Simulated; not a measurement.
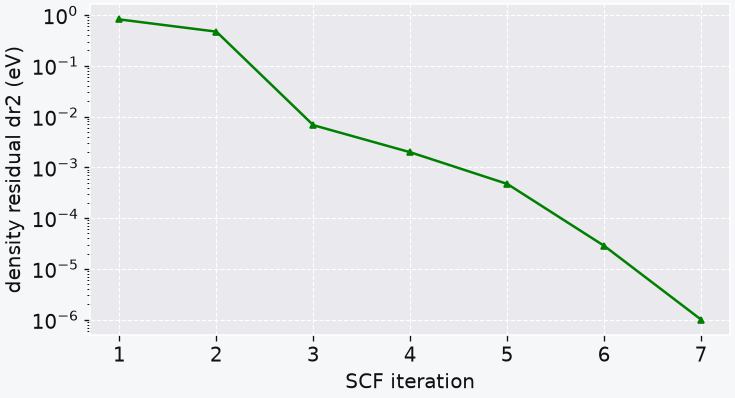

The plot shows the SCF iterations of a calculation: density residual dr2.

InGaAs₂ (4 atoms in the cell), run with an electronic-structure code.

```
crystal:
  lattice:
    - [4.0405133507, 0.0, 0.0]
    - [0.0, 4.0405133507, 0.0]
    - [0.0, 0.0, 5.6087979416]
  atoms:
    - { symbol: In, position: [0.0, 0.0, 0.5] }
    - { symbol: Ga, position: [0.5, 0.5, 0.0] }
    - { symbol: As, position: [0.5, 0.0, 0.7697097067] }
    - { symbol: As, position: [0.0, 0.5, 0.2302902933] }
basis:
  ecutwfc: 420
kpoints:
  mp_grid: { grid: [12, 12, 8] }
hamiltonian:
  xc: pbesol
  pseudopotentials: { kind: paw_fr }
scf:
  occupations: { method: tetrahedron }
output:
  forces: true
  eigenvalues: true
  stress: true
magnetization:
  noncollinear: true
  spin_orbit: true
```

Run as:
```bash
dft run input.yaml --threads 2 --pin off --max-ram 5120MiB --backend cpu --events-out ev --progress --plain --runs-dir out
```

Q: How did this run end?

A: It did not finish: the time limit cut it off after 7 iterations. The residual is still falling at the last step (down to 10⁻⁶). From the first spectrum the program read the system as an insulator and chose the Resta preconditioner.

Q: Read the residual at the first and at the last step drawn.

A: It starts near 0.8 and ends near 10⁻⁶ eV.

Run time: the run behind this (4 atoms in its input) was stopped at its time limit after 3.3 min of wall time on 2 threads of Intel Xeon at 2.5 GHz (Skylake/Cascade Lake), with a peak memory of 1.6 GiB. The host was shared with other jobs. The program was a development build.
